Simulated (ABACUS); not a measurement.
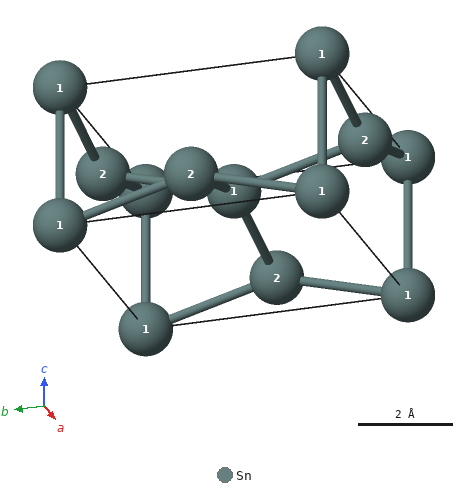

Figure 1. The structure (ball-and-stick view of the cell 2 times as large as that of the calculation, set on its symmetry axes, seen at an oblique angle; atoms are numbered from 1 in the order of the input). Near neighbours in the crystal (not all of them lie inside the picture): Sn has 6 Sn at 3.05 to 3.20 Å.

**Band-structure run of Sn**

System: Sn (2 atoms in the cell).
Method: Kohn-Sham DFT of a periodic cell, TASK, SG15 ONCV 1.2 PBE, no spin polarisation (ABACUS 3.10.1).

The structure derives from a Materials Project entry. It belongs to a series of runs on one base structure; here: bands on the converged density.

**Input**
```
INPUT_PARAMETERS
suffix              Sn
calculation         nscf
basis_type          pw
pseudo_dir          ./
symmetry            -1
dft_functional      MGGA_X_TASK+LDA_C_PW
ecutwfc             84.0
pseudo_rcut         10
nspin               1
nbands              24
ks_solver           dav
smearing_method     fd
smearing_sigma      0.00367493
scf_thr             1e-08
scf_nmax            100
mixing_type         broyden
mixing_beta         0.7
mixing_tau          1
init_chg            file
pw_diag_thr         1e-07
out_band            1
kpar                4
```

**File STRU**
```
ATOMIC_SPECIES
Sn 118.7100 Sn_ONCV_PBE-1.2.upf

LATTICE_CONSTANT
1.8897261246

LATTICE_VECTORS
-2.9401404553 2.9401404553 1.5993019889
2.9401404553 -2.9401404553 1.5993019889
2.9401404553 2.9401404553 -1.5993019889

ATOMIC_POSITIONS
Direct

Sn
0.0
2
0.0000000000 0.0000000000 0.0000000000 1 1 1
0.7500000000 0.2500000000 0.5000000000 1 1 1
```

**File KPT**
```
K_POINTS
11
Line
0.00000000 0.00000000 0.00000000 10 // G
0.00000000 0.00000000 0.50000000 10 // X
-0.50000000 0.50000000 0.50000000 10 // M
0.00000000 0.00000000 0.00000000 10 // G
0.32397157 0.32397157 -0.32397157 10 // Z
0.25000000 0.25000000 0.25000000 10 // P
0.00000000 0.50000000 0.00000000 10 // N
-0.32397157 0.67602843 0.32397157 10 // Z1
-0.50000000 0.50000000 0.50000000 1 // M
0.00000000 0.00000000 0.50000000 10 // X
0.25000000 0.25000000 0.25000000 1 // P
```

Run as:
```bash
OMP_NUM_THREADS=1 mpirun -np 4 abacus > log
```

**The program's output**
```
ABACUS v3.10.1

               Atomic-orbital Based Ab-initio Computation at UStc

 ------------------------------------------------------------------------------------

 READING GENERAL INFORMATION
                           global_out_dir = OUT.Sn/
                           global_in_card = INPUT
                               pseudo_dir = ./
                              orbital_dir =
                                    DSIZE = 4
                                    GSIZE = 1

 READING UNITCELL INFORMATION
                                    ntype = 1
                  lattice constant (Bohr) = 1.88973
              lattice constant (Angstrom) = 1

 READING ATOM TYPE 1
                               atom label = Sn
                      L=0, number of zeta = 1
                      L=1, number of zeta = 1
                      L=2, number of zeta = 1
             number of atom for this type = 2

                        TOTAL ATOM NUMBER = 2
DIRECT COORDINATES
    atom                   x                   y                   z     mag                  vx                  vy                  vz
taud_Sn1            0.0000000000        0.0000000000        0.0000000000  0.0000        0.0000000000        0.0000000000        0.0000000000
taud_Sn2            0.7500000000        0.2500000000        0.5000000000  0.0000        0.0000000000        0.0000000000        0.0000000000

                          Volume (Bohr^3) = 373.184
                             Volume (A^3) = 55.3001

 Lattice vectors: (Cartesian coordinate: in unit of a_0)
             -2.94014            +2.94014             +1.5993
             +2.94014            -2.94014             +1.5993
             +2.94014            +2.94014             -1.5993
 Reciprocal vectors: (Cartesian coordinate: in unit of 2 pi/a_0)
                   +0            +0.17006           +0.312636
             +0.17006                  +0           +0.312636
             +0.17006            +0.17006                  +0
 The esolver type has been set to : ksdft_pw

                PAO radial cut off (Bohr) = 10

 Read in pseudopotential file is Sn_ONCV_PBE-1.2.upf
                     pseudopotential type = NC
          exchange-correlation functional = PBE
                 nonlocal core correction = 0
                        valence electrons = 14
                                     lmax = 2
                           number of zeta = 0
                     number of projectors = 6
                           L of projector = 0
                           L of projector = 0
                           L of projector = 1
                           L of projector = 1
                           L of projector = 2
                           L of projector = 2
 XC functional updated to : MGGA_X_TASK+LDA_C_PW
          exchange-correlation functional = MGGA_X_TASK+LDA_C_PW
     initial pseudo atomic orbital number = 0

 SETUP THE ELECTRONS NUMBER
            electron number of element Sn = 14
      total electron number of element Sn = 28
            AUTOSET number of electrons:  = 28
                           occupied bands = 14
                                   NBANDS = 24
                                   NLOCAL = 18

%%%%%%%%%%%%%%%%%%%%%%%%%%%%%%%%%%%%%%%%%%%%%%%%%%%%%%%%%%%%%%%%%%%%%%%%%%%%%%%%%%%%%%%%%%%%%%%%%%%%%%%%%%
 Warning: the number of valence electrons in pseudopotential > 4 for Sn: [Kr] 4d10 5s2 5p2
 Pseudopotentials with additional electrons can yield (more) accurate outcomes, but may be less efficient.
 If you're confident that your chosen pseudopotential is appropriate, you can safely ignore this warning.
%%%%%%%%%%%%%%%%%%%%%%%%%%%%%%%%%%%%%%%%%%%%%%%%%%%%%%%%%%%%%%%%%%%%%%%%%%%%%%%%%%%%%%%%%%%%%%%%%%%%%%%%%%

 SETUP THE PLANE WAVE BASIS
 energy cutoff for charge/potential (unit:Ry) = 336
            fft grid for charge/potential = [ 50, 50, 50 ]
                        fft grid division = [ 1, 1, 1 ]
        big fft grid for charge/potential = [ 50, 50, 50 ]
                                     nbxx = 125000
                                     nrxx = 125000

 SETUP PLANE WAVES FOR CHARGE/POTENTIAL
                    number of plane waves = 38833
                         number of sticks = 1265

 PARALLEL PW FOR CHARGE/POTENTIAL
     PROC   COLUMNS(POT)             PW
        1           1265          38833
 --------------- sum -------------------
        1           1265          38833
                            number of |g| = 2190
                                  max |g| = 30.3784
                                  min |g| = 0

----------- Double Check Mixing Parameters Begin ------------
mixing_type: broyden
mixing_beta: 0.7
mixing_gg0: 1
mixing_gg0_min: 0.1
mixing_ndim: 8
----------- Double Check Mixing Parameters End ------------

 SETUP K-POINTS
                                    nspin = 1
                                   nkstot = 92
K-POINTS DIRECT COORDINATES
 KPOINTS    DIRECT_X    DIRECT_Y    DIRECT_Z  WEIGHT
       1  0.00000000  0.00000000  0.00000000  1.0000
       2  0.00000000  0.00000000  0.05000000  1.0000
       3  0.00000000  0.00000000  0.10000000  1.0000
       4  0.00000000  0.00000000  0.15000000  1.0000
       5  0.00000000  0.00000000  0.20000000  1.0000
       6  0.00000000  0.00000000  0.25000000  1.0000
       7  0.00000000  0.00000000  0.30000000  1.0000
       8  0.00000000  0.00000000  0.35000000  1.0000
       9  0.00000000  0.00000000  0.40000000  1.0000
      10  0.00000000  0.00000000  0.45000000  1.0000
      11  0.00000000  0.00000000  0.50000000  1.0000
      12 -0.05000000  0.05000000  0.50000000  1.0000
      13 -0.10000000  0.10000000  0.50000000  1.0000
      14 -0.15000000  0.15000000  0.50000000  1.0000
      15 -0.20000000  0.20000000  0.50000000  1.0000
      16 -0.25000000  0.25000000  0.50000000  1.0000
      17 -0.30000000  0.30000000  0.50000000  1.0000
      18 -0.35000000  0.35000000  0.50000000  1.0000
      19 -0.40000000  0.40000000  0.50000000  1.0000
      20 -0.45000000  0.45000000  0.50000000  1.0000
      21 -0.50000000  0.50000000  0.50000000  1.0000
      22 -0.45000000  0.45000000  0.45000000  1.0000
      23 -0.40000000  0.40000000  0.40000000  1.0000
      24 -0.35000000  0.35000000  0.35000000  1.0000
      25 -0.30000000  0.30000000  0.30000000  1.0000
      26 -0.25000000  0.25000000  0.25000000  1.0000
      27 -0.20000000  0.20000000  0.20000000  1.0000
      28 -0.15000000  0.15000000  0.15000000  1.0000
      29 -0.10000000  0.10000000  0.10000000  1.0000
      30 -0.05000000  0.05000000  0.05000000  1.0000
[... 62 further k points ...]

           k-point number in this process = 23
       minimum distributed K point number = 23

[... K-POINTS CARTESIAN COORDINATES: 23 rows ...]

[... K-POINTS DIRECT COORDINATES: 23 rows ...]

 SETUP PLANE WAVES FOR WAVE FUNCTIONS
     energy cutoff for wavefunc (unit:Ry) = 84
              fft grid for wave functions = [ 50, 50, 50 ]
                    number of plane waves = 5809
                         number of sticks = 361

 PARALLEL PW FOR WAVE FUNCTIONS
     PROC   COLUMNS(POT)             PW
        1            361           5809
 --------------- sum -------------------
        1            361           5809

 SETUP NONLOCAL PSEUDOPOTENTIALS IN PLANE WAVE BASIS
 Sn non-local projectors:
 projector 1 L=0
 projector 2 L=0
 projector 3 L=1
 projector 4 L=1
 projector 5 L=2
 projector 6 L=2
      TOTAL NUMBER OF NONLOCAL PROJECTORS = 36

 Init Non-Local PseudoPotential table :
 Init Non-Local-Pseudopotential done.

                                     npwx = 4871

 -------------------------------------------
 NONSELF-CONSISTENT
 -------------------------------------------
                                 init_chg = file
 try to read charge from file
 Read in the charge density: OUT.Sn//Sn-CHARGE-DENSITY.restart
 try to read kinetic energy density from file
 Read in the kinetic energy density: OUT.Sn//Sn-TAU-DENSITY.restart

 PW ALGORITHM --------------- ION=   1  ELEC=   1--------------------------------

 k(1/92) Iter steps (avg)=21 threshold=1e-07

 k(2/92) Iter steps (avg)=20 threshold=1e-07
 k(3/92) Iter steps (avg)=18 threshold=1e-07

 k(4/92) Iter steps (avg)=19 threshold=1e-07
 k(5/92) Iter steps (avg)=18 threshold=1e-07

 k(6/92) Iter steps (avg)=19 threshold=1e-07
 k(7/92) Iter steps (avg)=18 threshold=1e-07
 k(8/92) Iter steps (avg)=19 threshold=1e-07
 k(9/92) Iter steps (avg)=20 threshold=1e-07
 k(10/92) Iter steps (avg)=20 threshold=1e-07
 k(11/92) Iter steps (avg)=21 threshold=1e-07
 k(12/92) Iter steps (avg)=21 threshold=1e-07
 k(13/92) Iter steps (avg)=22 threshold=1e-07
 k(14/92) Iter steps (avg)=21 threshold=1e-07
 k(15/92) Iter steps (avg)=20 threshold=1e-07
 k(16/92) Iter steps (avg)=21 threshold=1e-07
 k(17/92) Iter steps (avg)=22 threshold=1e-07
 k(18/92) Iter steps (avg)=21 threshold=1e-07
 k(19/92) Iter steps (avg)=23 threshold=1e-07
 k(20/92) Iter steps (avg)=27 threshold=1e-07
 k(21/92) Iter steps (avg)=31 threshold=1e-07
 k(22/92) Iter steps (avg)=26 threshold=1e-07
 k(23/92) Iter steps (avg)=22 threshold=1e-07
[... levels at 23 k points of this process ...]

 Density error is 0.00000000000
                          Error Threshold = 1.00000000000e-07
----------------------------------------------------------
     Energy           Rydberg                 eV
----------------------------------------------------------
 E_KohnSham     -235.6119153274      -3205.6645651466
 E_KS(sigma->0) -235.6117869118      -3205.6628179621
 E_Harris       -235.6119153274      -3205.6645651466
 E_band         -2.8307481826        -38.5143048858
 E_one_elec     -60.3101568354       -820.5617802351
 E_Hartree      44.6575676812        607.5973792845
 E_xc           -23.8837514433       -324.9551092445
 E_Ewald        -196.0753178986      -2667.7415605825
 E_entropy(-TS) -0.0002568313        -0.0034943690
 E_descf        0.0000000000         0.0000000000
 E_exx          0.0000000000         0.0000000000
 E_Fermi        1.0173348238         13.8415503770
----------------------------------------------------------

 charge density convergence is achieved
 final etot is -3205.6645651 eV
 EFERMI = 13.841550377 eV

 STATE ENERGY(eV) AND OCCUPATIONS    NSPIN == 1
 1/23 kpoint (Cartesian) = 0.0000 0.0000 0.0000 (4837 pws)
       1       -5.64104      0.0217391
       2       -5.50954      0.0217391
       3       -5.50140      0.0217391
       4       -5.43789      0.0217391
       5       -5.09667      0.0217391
       6       -5.09667      0.0217391
       7       -5.09164      0.0217391
       8       -5.09164      0.0217391
       9       -4.88241      0.0217391
      10       -4.63552      0.0217391
      11       0.331744      0.0217391
      12        8.32412      0.0217391
      13        11.9844      0.0217391
      14        11.9844      0.0217391
      15        21.0514    5.16700e-65
      16        21.0514    5.16699e-65
      17        21.0696    3.58784e-65
      18        21.5410    2.89070e-69
      19        21.7068    1.04869e-70
      20        28.9541        0.00000
      21        30.1677        0.00000
      22        30.6844        0.00000
      23        31.2131        0.00000
      24        31.2131        0.00000

 2/23 kpoint (Cartesian) = 0.0085030 0.0085030 0.0000 (4845 pws)
       1       -5.63722      0.0217391
       2       -5.50534      0.0217391
       3       -5.50260      0.0217391
       4       -5.44015      0.0217391
       5       -5.09847      0.0217391
       6       -5.09452      0.0217391
       7       -5.09016      0.0217391
       8       -5.08986      0.0217391
       9       -4.88535      0.0217391
      10       -4.64064      0.0217391
      11       0.358111      0.0217391
      12        8.17099      0.0217391
      13        12.0199      0.0217391
      14        12.1080      0.0217391
      15        20.8630    2.23773e-63
      16        20.9360    5.19089e-64
      17        21.1716    4.67258e-66
      18        21.5258    3.91688e-69
      19        21.7647    3.29529e-71
      20        29.1003        0.00000
      21        30.2331        0.00000
      22        30.5006        0.00000
      23        30.8415        0.00000
      24        31.2768        0.00000

 3/23 kpoint (Cartesian) = 0.017006 0.017006 0.0000 (4839 pws)
       1       -5.62578      0.0217391
       2       -5.50597      0.0217391
       3       -5.49291      0.0217391
       4       -5.44657      0.0217391
       5       -5.10400      0.0217391
       6       -5.08843      0.0217391
       7       -5.08603      0.0217391
       8       -5.08459      0.0217391
       9       -4.89406      0.0217391
      10       -4.65565      0.0217391
      11       0.437246      0.0217391
      12        7.76832      0.0217391
      13        12.1260      0.0217391
      14        12.4247      0.0217391
      15        20.4307    1.27211e-59
      16        20.6161    3.12190e-61
      17        21.4748    1.08657e-68
      18        21.4826    9.29136e-69
      19        21.8239    1.00848e-71
      20        29.5071        0.00000
      21        30.2146        0.00000
      22        30.4351        0.00000
      23        30.4727        0.00000
      24        31.4647        0.00000

 4/23 kpoint (Cartesian) = 0.025509 0.025509 0.0000 (4847 pws)
       1       -5.60697      0.0217391
       2       -5.51097      0.0217391
       3       -5.47294      0.0217391
       4       -5.45594      0.0217391
       5       -5.11351      0.0217391
       6       -5.08012      0.0217391
       7       -5.07929      0.0217391
       8       -5.07592      0.0217391
       9       -4.90833      0.0217391
      10       -4.67956      0.0217391
      11       0.569208      0.0217391
      12        7.21817      0.0217391
      13        12.3016      0.0217391
      14        12.8399      0.0217391
      15        19.8731    8.87046e-55
      16        20.1505    3.45661e-57
      17        21.4179    3.38456e-68
      18        21.8134    1.24258e-71
      19        21.9713    5.28592e-73
      20        29.9476        0.00000
      21        30.0765        0.00000
      22        30.1762        0.00000
      23        30.7749        0.00000
      24        31.7673        0.00000

 5/23 kpoint (Cartesian) = 0.034012 0.034012 0.0000 (4847 pws)
       1       -5.58114      0.0217391
       2       -5.51683      0.0217391
       3       -5.46906      0.0217391
       4       -5.44410      0.0217391
       5       -5.12746      0.0217391
       6       -5.07377      0.0217391
       7       -5.06825      0.0217391
       8       -5.06403      0.0217391
       9       -4.92760      0.0217391
      10       -4.71077      0.0217391
      11       0.754034      0.0217391
      12        6.59603      0.0217391
      13        12.5448      0.0217391
      14        13.2910      0.0217388
      15        19.2419    2.69547e-49
      16        19.5989    2.13650e-52
      17        21.3411    1.57337e-67
      18        21.7410    5.29526e-71
      19        22.6478    7.03227e-79
      20        29.7152        0.00000
      21        29.8761        0.00000
      22        30.7884        0.00000
      23        31.2375        0.00000
      24        32.1701        0.00000

 6/23 kpoint (Cartesian) = 0.042515 0.042515 0.0000 (4871 pws)
       1       -5.54884      0.0217391
       2       -5.52273      0.0217391
       3       -5.48166      0.0217391
       4       -5.41037      0.0217391
       5       -5.14644      0.0217391
       6       -5.06904      0.0217391
       7       -5.05648      0.0217391
       8       -5.04915      0.0217391
       9       -4.95064      0.0217391
      10       -4.74720      0.0217391
      11       0.991642      0.0217391
      12        5.94663      0.0217391
      13        12.8531      0.0217391
      14        13.7502      0.0187260
      15        18.5698    1.85577e-43
      16        19.0063    2.99919e-47
      17        21.2623    7.60435e-67
      18        21.6302    4.85614e-70
      19        23.4862    3.67528e-86
      20        29.5206        0.00000
      21        29.6487        0.00000
      22        31.4607        0.00000
      23        31.7982        0.00000
      24        32.6530        0.00000

[... levels at 17 further k points ...]

 --------------------------------------------
 !FINAL_ETOT_IS -3205.664565146607 eV
 --------------------------------------------

 Output bands in file: OUT.Sn/BANDS_1.dat
```

**Standard output**
```
ABACUS v3.10.1

               Atomic-orbital Based Ab-initio Computation at UStc

4,OpenMP thread number: 1,Total thread number: 4,Local thread limit: 96
 dft_functional readin is: MGGA_X_TASK+LDA_C_PW
 dft_functional in pseudopot file is: PBE
 Please make sure this is what you need

%%%%%%%%%%%%%%%%%%%%%%%%%%%%%%%%%%%%%%%%%%%%%%%%%%%%%%%%%%%%%%%%%%%%%%%%%%%%%%%%%%%%%%%%%%%%%%%%%%%%%%%%%
 Warning: the number of valence electrons in pseudopotential > 4 for Sn: [Kr] 4d10 5s2 5p2
 Pseudopotentials with additional electrons can yield (more) accurate outcomes, but may be less efficient.
 If you're confident that your chosen pseudopotential is appropriate, you can safely ignore this warning.
%%%%%%%%%%%%%%%%%%%%%%%%%%%%%%%%%%%%%%%%%%%%%%%%%%%%%%%%%%%%%%%%%%%%%%%%%%%%%%%%%%%%%%%%%%%%%%%%%%%%%%%%%

 UNIFORM GRID DIM        : 50 * 50 * 50
 UNIFORM GRID DIM(BIG)   : 50 * 50 * 50
func,idMGGA_X_TASK 707
func,idLDA_C_PW 12
 ---------------------------------------------------------
 ---------------------------------------------------------
 SPIN    KPOINTS         PROCESSORS  THREADS
 1       92              4           4
 ---------------------------------------------------------
 Use plane wave basis
 ---------------------------------------------------------
 ELEMENT NATOM       XC
 Sn      2
 ---------------------------------------------------------
 Initial plane wave basis and FFT box
 ---------------------------------------------------------
 -------------------------------------------
 NONSELF-CONSISTENT :
 -------------------------------------------
 START CHARGE      : file
 ITER       ETOT/eV          EDIFF/eV         DRHO         DKIN     TIME/s
 DA1     -3.20566457e+03   0.00000000e+00   0.0000e+00   0.0000e+00  61.05
```

**Results in brief**

| quantity | value |
| --- | --- |
| outcome | converged |
| space group (tolerance 0.01 Å) | I4₁/amd (141) |
| electrons treated | 28 |
| Fermi energy of the self-consistent step | 14.363 eV |
| hardware | 4 threads of AMD EPYC (Zen 4), 16 GiB of memory available, shared host |
| wall time | 62 s (CPU time 4.1 min) |
| peak memory | 0.56 GiB |
